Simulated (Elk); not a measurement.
## Collinear magnetic orders of LaMnSi2 with Elk

Aim: find out whether LaMnSi2 carries moments, and which collinear order costs least.

Main program and level: Elk 11.2.3 (patched build); PBE; all-electron APW+lo, Dirac cores, scalar-relativistic bands.

## 1. Starting point

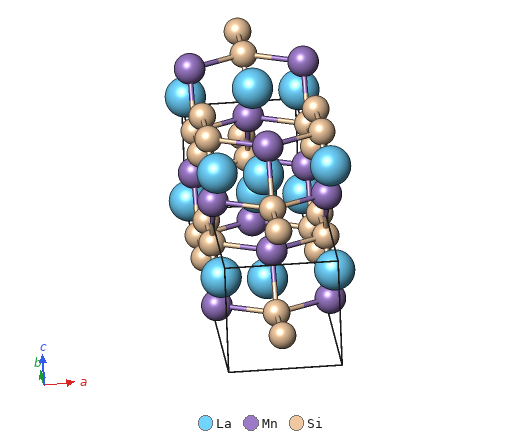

The starting structure, seen slightly off an axis (lanthanum blue, manganese light purple, silicon light orange). 1×1×2 cells are drawn. This picture shows the conventional cell, with its axes. Some periodic images of atoms are drawn too.

## 2. Run 1 (ferro ++)

Parallel moments need no larger cell; this start tests for a ferromagnetic state only.

The last three numbers of an atom's line are a seed field in its sphere. It points against the wanted moment and shrinks by the factor reducebf each loop.

elk.in reads:

```
tasks
  0
  33
  73

xctype
  20

rgkmax
  7.0

nempty
  8

swidth
  0.001837

reducebf
  0.5

epsengy
  1e-05

maxscl
  100

lmaxi
  3

spinpol
  .true.

sppath
  './'

avec
  3.95992109415 -16.70517894169 0.00000000000
  3.95992109415 16.70517894169 0.00000000000
  0.00000000000 0.00000000000 7.69685450560

atoms
  3
  'La.in'
  2
  0.8948000000 0.1052000000 0.2500000000   0.000000 0.000000 0.000000
  0.1052000000 0.8948000000 0.7500000000   0.000000 0.000000 0.000000
  'Mn.in'
  2
  0.2522000000 0.7478000000 0.2500000000   0.000000 0.000000 -0.175000
  0.7478000000 0.2522000000 0.7500000000   0.000000 0.000000 -0.175000
  'Si.in'
  4
  0.5450000000 0.4550000000 0.2500000000   0.000000 0.000000 0.000000
  0.4550000000 0.5450000000 0.7500000000   0.000000 0.000000 0.000000
  0.6840000000 0.3160000000 0.2500000000   0.000000 0.000000 0.000000
  0.3160000000 0.6840000000 0.7500000000   0.000000 0.000000 0.000000

ngridk
  8 8 8

plot3d
  0 0 0
  1 0 0
  0 1 0
  0 0 1
  46 46 21
```

Run with:

```
$ OMP_NUM_THREADS=16 elk
```

Numbers of over 12 decimals in the logs are rounded to 6 here.

What it wrote:

```text
Warning(init1): few empty states an atom for a second variation :    8.000000000
 they are its basis, with spin, DFT+U, afieldc (12 by default), in Hartree-Fock and RDMFT; 30 and more for pressures
Warning(gndstate): core states of species 1 leak from the muffin-tin :   0.2190608195E-03
Warning(gndstate): core states of species 3 leak from the muffin-tin :   0.2496335530E-02

--- INFO.OUT ---
┌─────────────────────────┐
│ Elk code version 11.2.3 │
└─────────────────────────┘

All units are atomic (Hartree, Bohr, etc.)

┌─────────────────────────────────────────────────┐
│ Ground-state run starting from atomic densities │
└─────────────────────────────────────────────────┘

Lattice vectors :
   3.959921094      -16.70517894       0.000000000
   3.959921094       16.70517894       0.000000000
   0.000000000       0.000000000       7.696854506

Reciprocal lattice vectors :
  0.7933472862     -0.1880609998       0.000000000
  0.7933472862      0.1880609998      -0.000000000
  -0.000000000       0.000000000      0.8163315680

Unit cell volume      :    1018.312177
Brillouin zone volume :   0.2435895584

Muffin-tin inner radius fraction :   0.1000000000E-01

Nuclei treated as point charges

Species : 1 (La)
 parameters loaded from : La.in
 name : lanthanum
 nuclear charge    :   -57.00000000
 electronic charge :    57.00000000
 atomic mass :    253209.2366
 muffin-tin radius :    2.800000000
 number of radial points in muffin-tin :   1393
 inner part over the whole radius :   0.9924947902E-02
 number on inner part of muffin-tin    :    996
 approximate nuclear radius :   0.9226798129E-04
 number of mesh points to nuclear radius :    505
 atomic positions (lattice), magnetic fields (Cartesian) :
  1 :   0.39480000  0.10520000  0.25000000    0.00000000  0.00000000  0.00000000
  2 :  -0.39480000 -0.10520000 -0.25000000    0.00000000  0.00000000  0.00000000

Species : 2 (Mn)
 parameters loaded from : Mn.in
 name : manganese
 nuclear charge    :   -25.00000000
 electronic charge :    25.00000000
 atomic mass :    100145.9370
 muffin-tin radius :    2.269211188
 number of radial points in muffin-tin :    993
 inner part over the whole radius :   0.9962431190E-02
 number on inner part of muffin-tin    :    699
 approximate nuclear radius :   0.7074591925E-04
 number of mesh points to nuclear radius :    331
 atomic positions (lattice), magnetic fields (Cartesian) :
  1 :  -0.24780000 -0.25220000  0.25000000    0.00000000  0.00000000 -0.17500000
  2 :   0.24780000  0.25220000 -0.25000000    0.00000000  0.00000000 -0.17500000

Species : 3 (Si)
 parameters loaded from : Si.in
 name : silicon
 nuclear charge    :   -14.00000000
 electronic charge :    14.00000000
 atomic mass :    51196.73458
 muffin-tin radius :    2.080110256
 number of radial points in muffin-tin :    793
 inner part over the whole radius :   0.9878086989E-02
 number on inner part of muffin-tin    :    552
 approximate nuclear radius :   0.5963282101E-04
 number of mesh points to nuclear radius :    247
 atomic positions (lattice), magnetic fields (Cartesian) :
  1 :   0.04500000  0.45500000  0.25000000    0.00000000  0.00000000  0.00000000
  2 :  -0.04500000 -0.45500000 -0.25000000    0.00000000  0.00000000  0.00000000
  3 :   0.18400000  0.31600000  0.25000000    0.00000000  0.00000000  0.00000000
  4 :  -0.18400000 -0.31600000 -0.25000000    0.00000000  0.00000000  0.00000000

Total number of atoms per unit cell :    8
Total muffin-tin volume :    432.5979740
 ratio of muffin-tin to unit cell volume :   0.4248186203

Spin treatment :
 spin-polarised
 global magnetic field (Cartesian) :    0.000000000       0.000000000       0.000000000
 collinear magnetisation in z-direction

Number of Bravais lattice symmetries :    8
Number of crystal symmetries         :    8
Crystal has inversion symmetry
Real symmetric eigensolver will be used

k-point grid :      8     8     8
k-point offset :    0.000000000       0.000000000       0.000000000
k-point set is reduced with full crystal symmetry group
Total number of k-points :      105

Muffin-tin radius times maximum |G+k| :    7.000000000
 using average radius
Maximum |G+k| for APW functions       :    3.033772925
Maximum (1/2)|G+k|²                   :    4.601889079
Maximum |G| for potential and density :    12.00000000
Constant for pseudocharge density :    8
 order of it for each species :   15  15  15
 order of it for pair densities of each species (exact exchange by exxq0 0: 15) :   14   9   7
Radial integration step length :    1

G-vector grid sizes :     70    70    30
Number of G-vectors :    29661

Maximum angular momentum used for
 APW functions            :    8
 outer part of muffin-tin :    6
 inner part of muffin-tin :    3

Total nuclear charge    :   -220.0000000
Total core charge       :    152.0000000
Total valence charge    :    68.00000000
Total excess charge     :    0.000000000
Total electronic charge :    220.0000000

Effective Wigner radius, rₛ :    1.033847660

Number of empty states         :     64
Total number of valence states :    198
Total number of core states    :    152

Third-order local-orbitals added for an l without core states : T
Total number of local-orbitals :     88

Exchange-correlation functional :     20     0     0
 Perdew-Burke-Ernzerhof, Phys. Rev. Lett. 77, 3865 (1996)
 gradient requirement :    1
 generalised gradient approximation (GGA)

Smearing type :    3
 Fermi-Dirac
Smearing width :   0.1837000000E-02
Effective electronic temperature (K) :    580.0787206

Mixing type :    3
 Broyden mixing, J. Phys. A: Math. Gen. 17, L317 (1984)

Kohn-Sham potential initialised from atomic data

┌──────────────────────────────┐
│ Self-consistent loop started │
└──────────────────────────────┘

┌─────────────────┐
│ Loop number : 1 │
└─────────────────┘

Energies :
 Fermi                       :     0.198252
 sum of occupied eigenvalues :     -12475.089584639
 electron kinetic            :      21698.652711281
 core electron kinetic       :      21330.497145611
 Coulomb                     :     -41576.515913065
 Coulomb potential           :     -33364.196474412
 nuclear-nuclear             :     -2090.1850023460
 electron-nuclear            :     -45650.494639366
 Hartree                     :      6164.1637286465
 Madelung                    :     -24894.417675859
 xc potential                :     -809.35628868751
 xc effective B-field        :    -0.154304
 external B-field            :      0.000000
 exchange                    :     -586.28579059176
 correlation                 :     -10.826043981887
 electron entropic           :    -0.21823088524633E-02
 total energy                :     -20474.977218666
[...]
Density of states at Fermi energy :    191.6504247
 (states/Hartree/unit cell)

Estimated indirect band gap :   0.1296619855E-03
 from k-point 51 to k-point 45
Estimated direct band gap   :   0.6103297582E-03
 at k-point 29

Charges :
 core                        :    152.0000000
 valence                     :    68.00000000
 interstitial                :    15.19030596
 muffin-tins (core leakage)
  species : 1 (La)
   atom 1                    :    54.40475952     (  0.2272087378E-03)
   atom 2                    :    54.40475952     (  0.2272087378E-03)
  species : 2 (Mn)
   atom 1                    :    24.13379754     ( -0.2214508044E-06)
   atom 2                    :    24.13379754     ( -0.2214508044E-06)
  species : 3 (Si)
   atom 1                    :    11.78548876     (  0.2522533144E-02)
   atom 2                    :    11.78548876     (  0.2522533144E-02)
   atom 3                    :    12.08080120     (  0.2596621372E-02)
   atom 4                    :    12.08080120     (  0.2596621372E-02)
 total in muffin-tins        :    204.8096940
 total calculated charge     :    219.9891501
 total charge                :    220.0000000
 error                       :   0.1084988038E-01

Moments :
 interstitial                :  -0.1969110146E-01
 muffin-tins
  species : 1 (La)
   atom 1                    :  -0.1561757195E-01
   atom 2                    :  -0.1561757195E-01
  species : 2 (Mn)
   atom 1                    :    2.029659392
   atom 2                    :    2.029659392
  species : 3 (Si)
   atom 1                    :  -0.6327439616E-02
   atom 2                    :  -0.6327439616E-02
   atom 3                    :  -0.6401209538E-01
   atom 4                    :  -0.6401209538E-01
 total in muffin-tins        :    3.887404569
 total moment                :    3.867713468

RMS change in Kohn-Sham potential (target) :    2.946733975     (  0.1000000000E-05)
Absolute change in total energy (target)   :    1.698714218     (  0.1000000000E-04)

[... loops 3 to 23 left out ...]

┌──────────────────┐
│ Loop number : 24 │
└──────────────────┘

Energies :
 Fermi                       :     0.331327
 sum of occupied eigenvalues :     -12452.946359689
 electron kinetic            :      21697.116939548
 core electron kinetic       :      21329.057879071
 Coulomb                     :     -41573.508415315
 Coulomb potential           :     -33373.084818055
 nuclear-nuclear             :     -2090.1850023460
 electron-nuclear            :     -45635.361449667
 Hartree                     :      6152.0380366980
 Madelung                    :     -24886.966006288
 xc potential                :     -776.84632141012
 xc effective B-field        :    -0.132160
 external B-field            :      0.000000
 exchange                    :     -585.70598983769
 correlation                 :     -10.827242926970
 electron entropic           :    -0.11025721565013E-02
 total energy                :     -20472.925811104
 (external B-field energy excluded from total)

Density of states at Fermi energy :    98.12047622
 (states/Hartree/unit cell)

Estimated indirect band gap :   0.2993511154E-03
 from k-point 60 to k-point 63
Estimated direct band gap   :   0.1257201791E-02
 at k-point 13

Charges :
 core                        :    152.0000000
 valence                     :    68.00000000
 interstitial                :    15.55650896
 muffin-tins (core leakage)
  species : 1 (La)
   atom 1                    :    54.62911384     (  0.2190608266E-03)
   atom 2                    :    54.62911384     (  0.2190608266E-03)
  species : 2 (Mn)
   atom 1                    :    23.67706525     ( -0.2214507031E-06)
   atom 2                    :    23.67706525     ( -0.2214507031E-06)
  species : 3 (Si)
   atom 1                    :    11.89710707     (  0.2449182403E-02)
   atom 2                    :    11.89710707     (  0.2449182403E-02)
   atom 3                    :    12.01845936     (  0.2496335404E-02)
   atom 4                    :    12.01845936     (  0.2496335404E-02)
 total in muffin-tins        :    204.4434910
 total calculated charge     :    219.9894513
 total charge                :    220.0000000
 error                       :   0.1054871544E-01

Moments :
 interstitial                :   0.7432676052E-01
 muffin-tins
  species : 1 (La)
   atom 1                    :  -0.6418467986E-02
   atom 2                    :  -0.6418467986E-02
  species : 2 (Mn)
   atom 1                    :    1.764143023
   atom 2                    :    1.764143023
  species : 3 (Si)
   atom 1                    :  -0.6631242729E-02
   atom 2                    :  -0.6631242729E-02
   atom 3                    :  -0.6575327670E-01
   atom 4                    :  -0.6575327670E-01
 total in muffin-tins        :    3.370680072
 total moment                :    3.445006832

RMS change in Kohn-Sham potential (target) :   0.2070456744E-06 (  0.1000000000E-05)
Absolute change in total energy (target)   :   0.1735897968E-06 (  0.1000000000E-04)

Convergence targets achieved

┌──────────────────┐
│ Loop number : 25 │
└──────────────────┘

Energies :
 Fermi                       :     0.331327
 sum of occupied eigenvalues :     -12452.946355576
 electron kinetic            :      21697.116943010
 core electron kinetic       :      21329.057886272
 Coulomb                     :     -41573.508414681
 Coulomb potential           :     -33373.084825426
 nuclear-nuclear             :     -2090.1850023460
 electron-nuclear            :     -45635.361440462
 Hartree                     :      6152.0380281265
 Madelung                    :     -24886.966001968
 xc potential                :     -776.84631103474
 xc effective B-field        :    -0.132161
 external B-field            :      0.000000
 exchange                    :     -585.70599025011
 correlation                 :     -10.827242851307
 electron entropic           :    -0.11025578499746E-02
 total energy                :     -20472.925807330
 (external B-field energy excluded from total)

Density of states at Fermi energy :    98.11898810
 (states/Hartree/unit cell)

Estimated indirect band gap :   0.2996804796E-03
 from k-point 60 to k-point 63
Estimated direct band gap   :   0.1257790365E-02
 at k-point 13

Charges :
 core                        :    152.0000000
 valence                     :    68.00000000
 interstitial                :    15.55650970
 muffin-tins (core leakage)
  species : 1 (La)
   atom 1                    :    54.62911384     (  0.2190608195E-03)
   atom 2                    :    54.62911384     (  0.2190608195E-03)
  species : 2 (Mn)
   atom 1                    :    23.67706491     ( -0.2214510726E-06)
   atom 2                    :    23.67706491     ( -0.2214510726E-06)
  species : 3 (Si)
   atom 1                    :    11.89710704     (  0.2449182501E-02)
   atom 2                    :    11.89710704     (  0.2449182501E-02)
   atom 3                    :    12.01845937     (  0.2496335530E-02)
   atom 4                    :    12.01845937     (  0.2496335530E-02)
 total in muffin-tins        :    204.4434903
 total calculated charge     :    219.9894513
 total charge                :    220.0000000
 error                       :   0.1054871571E-01

Moments :
 interstitial                :   0.7432398693E-01
 muffin-tins
  species : 1 (La)
   atom 1                    :  -0.6419095538E-02
   atom 2                    :  -0.6419095538E-02
  species : 2 (Mn)
   atom 1                    :    1.764152532
   atom 2                    :    1.764152532
  species : 3 (Si)
   atom 1                    :  -0.6631378345E-02
   atom 2                    :  -0.6631378345E-02
   atom 3                    :  -0.6575425866E-01
   atom 4                    :  -0.6575425866E-01
 total in muffin-tins        :    3.370695599
 total moment                :    3.445019586

┌──────────────────────────────┐
│ Self-consistent loop stopped │
└──────────────────────────────┘

Warning : core states of species 1 leak from the muffin-tin :   0.2190608195E-03

Warning : core states of species 3 leak from the muffin-tin :   0.2496335530E-02

Wrote STATE.OUT
```

Elapsed: 8.1 min, on 16 threads of Arm Neoverse V2, shared host; peak memory 2.2 GiB.

Spin moment in the muffin-tin sphere by atom:

```
atom  spin moment in the muffin-tin sphere (μB)
 La1                                      -0.01
 La2                                      -0.01
 Mn3                                       1.76
 Mn4                                       1.76
 Si5                                      -0.01
 Si6                                      -0.01
 Si7                                      -0.07
 Si8                                      -0.07
```

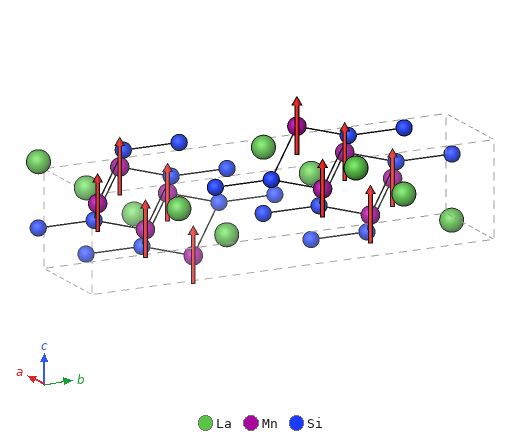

Spin moment in the muffin-tin sphere as arrows, the longest 1.76 μB. Up and down stand for the sign. Arrows give size and sign along the axis of quantisation, drawn up and down the page. 2×1×1 conventional cells are drawn. Some periodic images of atoms are drawn too.

Numbers from this step:

```
density of states at the Fermi level : 3.606 states/eV/cell
moment between the spheres           : 0.07432 μB
magnetization                        : 3.445 μB
final state                          : ferromagnetic
```

After 25 cycles the largest moment stands at 1.76 μB.

(Continued in part 2 of 2.)

[Logs and program files are shortened in this print: banners, set-up blocks, solver, clock and traceback lines can be left out without a mark of their own.]

[Logs are printed without paths, hosts, clocks, repeated set-up lines and the standing remarks that a program may print on its own settings, such as how far it seeks lower states.]

[Hosts, paths, dates, database ids (printed as entryN), source tags and the programs' standing remarks are cut or masked in the printed files.]

[Where a cell is said to come from a database of computed structures, the database is the Materials Project.]
